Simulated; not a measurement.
# (AgCl)2 ring (Ag2Cl2): single points with varied inputs

How do the results and run time of (AgCl)2 ring (Ag2Cl2) respond when the settings are drawn wide?

Computed with an electronic-structure code, Gaussian basis. Level: the settings change from run to run.

2 further runs of the same task are left out: 2 set aside as unsound or not needed. Runs told in other sessions of the task aren't counted.

## (1) The relaxed structure

The geometry comes from an earlier relaxation with PBE0-D4/def2-SVP; it is a stationary point. Ag takes a core potential in def2 sets; no spin-orbit term is included.

4 atoms, charge 0, spin multiplicity 1.

Atoms are counted from 1 here; the program's logs count them from 0.

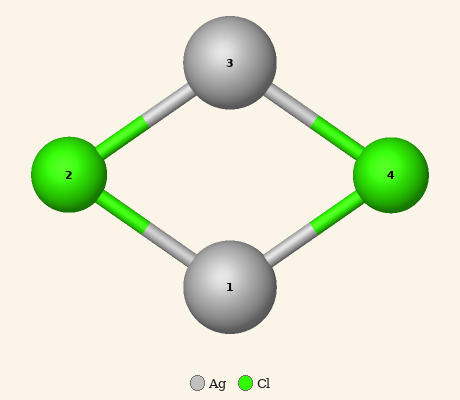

The structure; silver light grey, chlorine green; atoms are numbered from 1 in the order of the file.

## (2) B3LYP/def2-TZVP

in.yaml reads:

```yaml
crystal:
  periodic: [false, false, false]
  atoms:
    - {symbol: Ag, position_ang: [-1.324395, 0.088337, -0.553884]}
    - {symbol: Cl, position_ang: [-0.793747, -0.008007, 1.895937]}
    - {symbol: Ag, position_ang: [1.324402, -0.086849, 0.553909]}
    - {symbol: Cl, position_ang: [0.793750, 0.006529, -1.895962]}
basis:
  gaussian: {orbitals: def2-TZVP}
hamiltonian: {xc: {name: B3LYP}}
output: {forces: true}
```

Run with:

```bash
$ dft run in.yaml --threads 4 --pin off --events-out ev --progress --plain --max-ram 3916MiB
```

The program printed:

```text
Functional definition: B3LYP
  name "B3LYP"
  cite "Stephens, Devlin, Chabalowski & Frisch, J. Phys. Chem. 98, 11623 (1994) doi:10.1021/j100096a001"
  cite "Becke, Phys. Rev. A 38, 3098 (1988) doi:10.1103/PhysRevA.38.3098"
  cite "Lee, Yang & Parr, Phys. Rev. B 37, 785 (1988) doi:10.1103/PhysRevB.37.785"
  cite "Vosko, Wilk & Nusair, Can. J. Phys. 58, 1200 (1980) doi:10.1139/p80-159"
  parameter a0 = 0.2
  parameter ax = 0.72
  parameter ac = 0.81
  exchange = (1 - a0 - ax)*slater_x + ax*b88_x + a0*exact_x
  correlation = (1 - ac)*vwn_rpa_c + ac*lyp_c
1242 factors; their error is unknown
mean field evaluation 1: about -33049.7541 eV, gradient 4.1e1 eV
mean field evaluation 2: about -33046.2159 eV, gradient 6.8e1 eV
mean field evaluation 4: about -33052.5189 eV, gradient 1.7e0 eV
mean field evaluation 8: about -33052.5231 eV, gradient 7.1e-2 eV
mean field evaluation 16: about -33052.6235 eV, gradient 7.5e-6 eV
mean field -33052.62349591 eV, -1214.6615096018 hartree, gradient 7.5e-6 eV, S^2 0.000000; 0 other end points of the search recorded, 0 dependent functions left out
the calculation of the forces begins
reference -33052.62375284 eV, -1214.6615190439 hartree; 36, 36 occupied and 118, 118 virtual orbitals, 1242 factors
Total energy: -33052.62375284 eV, -1214.6615190439 hartree
Atom 0 at    -1.324395     0.088337    -0.553884 Å, force    -0.106699     0.006588    -0.045603 eV/Å
Atom 1 at    -0.793747    -0.008007     1.895937 Å, force    -0.064157    -0.000121     0.154286 eV/Å
Atom 2 at     1.324402    -0.086849     0.553909 Å, force     0.107067    -0.007596     0.045534 eV/Å
Atom 3 at     0.793750     0.006529    -1.895962 Å, force     0.063788     0.001129    -0.154217 eV/Å
Dipole moment:    -0.000055     0.001143     0.000011 e Å
```

Wall time 2.9 s (4 threads of Intel Xeon Platinum 8375C at 2.90GHz, shared host).

Largest force 0.167 eV/Å, dipole 0.01 D.

## (3) revPBE/def2-mTZVP

Options: coordinates scaled by 1.12, relativity set to none.

in.yaml reads:

```yaml
crystal:
  periodic: [false, false, false]
  atoms:
    - {symbol: Ag, position_ang: [-1.483322, 0.098937, -0.620350]}
    - {symbol: Cl, position_ang: [-0.888996, -0.008968, 2.123449]}
    - {symbol: Ag, position_ang: [1.483330, -0.097271, 0.620378]}
    - {symbol: Cl, position_ang: [0.889000, 0.007313, -2.123477]}
basis:
  gaussian: {orbitals: def2-mTZVP}
hamiltonian: {xc: {name: revPBE}, pseudopotentials: {relativity: none}}
output: {forces: true}
```

The command is unchanged.

The program printed, shortened:

```text
Functional definition: revPBE
  name "revPBE"
  cite "Zhang & Yang, Phys. Rev. Lett. 80, 890 (1998) doi:10.1103/PhysRevLett.80.890"
  cite "Perdew, Burke & Ernzerhof, Phys. Rev. Lett. 77, 3865 (1996) doi:10.1103/PhysRevLett.77.3865"
[...]
1164 factors; their error is unknown
[...]
mean field -33046.61258137 eV, -1214.4406125670 hartree, gradient 8.0e-5 eV, S^2 0.000000; 0 other end points of the search recorded, 0 dependent functions left out
[...]
reference -33046.61264706 eV, -1214.4406149808 hartree; 36, 36 occupied and 74, 74 virtual orbitals, 1164 factors
Total energy: -33046.61264706 eV, -1214.4406149808 hartree
Atom 0 at    -1.483322     0.098937    -0.620350 Å, force     0.969150    -0.065375     0.405513 eV/Å
Atom 1 at    -0.888996    -0.008968     2.123449 Å, force     0.474611     0.005628    -1.133989 eV/Å
Atom 2 at     1.483330    -0.097271     0.620378 Å, force    -0.969157     0.062832    -0.405589 eV/Å
Atom 3 at     0.889000     0.007313    -2.123477 Å, force    -0.474604    -0.003085     1.134065 eV/Å
Dipole moment:    -0.000052     0.001375     0.000018 e Å
```

Run time: 1.1 s. Hardware: 4 threads of Intel Xeon Platinum 8375C at 2.90GHz, shared host.

Largest force 1.229 eV/Å, dipole 0.01 D.

## (4) wPBEh/def2-mTZVPP

This run has coordinates scaled by 1.05, the search for lower states set to full.

in.yaml reads:

```yaml
crystal:
  periodic: [false, false, false]
  atoms:
    - {symbol: Ag, position_ang: [-1.390614, 0.092754, -0.581578]}
    - {symbol: Cl, position_ang: [-0.833434, -0.008407, 1.990734]}
    - {symbol: Ag, position_ang: [1.390622, -0.091192, 0.581605]}
    - {symbol: Cl, position_ang: [0.833437, 0.006856, -1.990760]}
basis:
  gaussian: {orbitals: def2-mTZVPP}
hamiltonian: {xc: {name: wPBEh}}
scf: {lower_state_search: full}
```

Launched as before.

The program printed, shortened:

```text
Functional definition: wPBEh
  name "wPBEh"
  cite "Heyd, Scuseria & Ernzerhof, J. Chem. Phys. 118, 8207 (2003) doi:10.1063/1.1564060"
  cite "Krukau, Vydrov, Izmaylov & Scuseria, J. Chem. Phys. 125, 224106 (2006) doi:10.1063/1.2404663"
  cite "Heyd & Scuseria, J. Chem. Phys. 120, 7274 (2004) doi:10.1063/1.1668634"
  cite "Ernzerhof & Perdew, J. Chem. Phys. 109, 3313 (1998) doi:10.1063/1.476928"
  cite "Perdew, Burke & Ernzerhof, Phys. Rev. Lett. 77, 3865 (1996) doi:10.1103/PhysRevLett.77.3865"
  parent pbe
[...]
1254 factors; integrals over basis functions are off by at most 2.4e-4 eV
79 factors; integrals over basis functions are off by at most 2.2e-5 eV
[...]
mean field -33041.11117564 eV, -1214.2384396353 hartree, gradient 7.8e-5 eV, S^2 0.000000; 4 other end points of the search recorded, 0 dependent functions left out
reference -33041.11122925 eV, -1214.2384416055 hartree; 36, 36 occupied and 84, 84 virtual orbitals, 1254 factors
Total energy: -33041.11122925 eV, -1214.2384416055 hartree
```

Wall time 9 s (4 threads of Intel Xeon Platinum 8375C at 2.90GHz, shared host).

## (5) All runs side by side

```csv
level,charge,multiplicity,geometry,functions,energy (eV),time
B3LYP/def2-TZVP,0,1,relaxed,154,-33052.624,2.9 s
revPBE/def2-mTZVP,0,1,scaled,110,-33046.613,1.1 s
wPBEh/def2-mTZVPP,0,1,scaled,120,-33041.111,9 s
```

## (6) Outcome

```
quantity                     value
    runs                         3
quickest  revPBE/def2-mTZVP, 1.1 s
 slowest    wPBEh/def2-mTZVPP, 9 s
```

In words: The runs differ in state or geometry as well as level, so their energies can't be set against each other. wPBEh/def2-mTZVPP took 8 times as long as revPBE/def2-mTZVP. The jobs differ in tasks and options as well as level. At the PBE0-D4/def2-SVP geometry and in the same state, the sound runs without point charges leave forces up to 0.17 eV/Å (B3LYP/def2-TZVP), against 1.2 eV/Å where the atoms were moved.
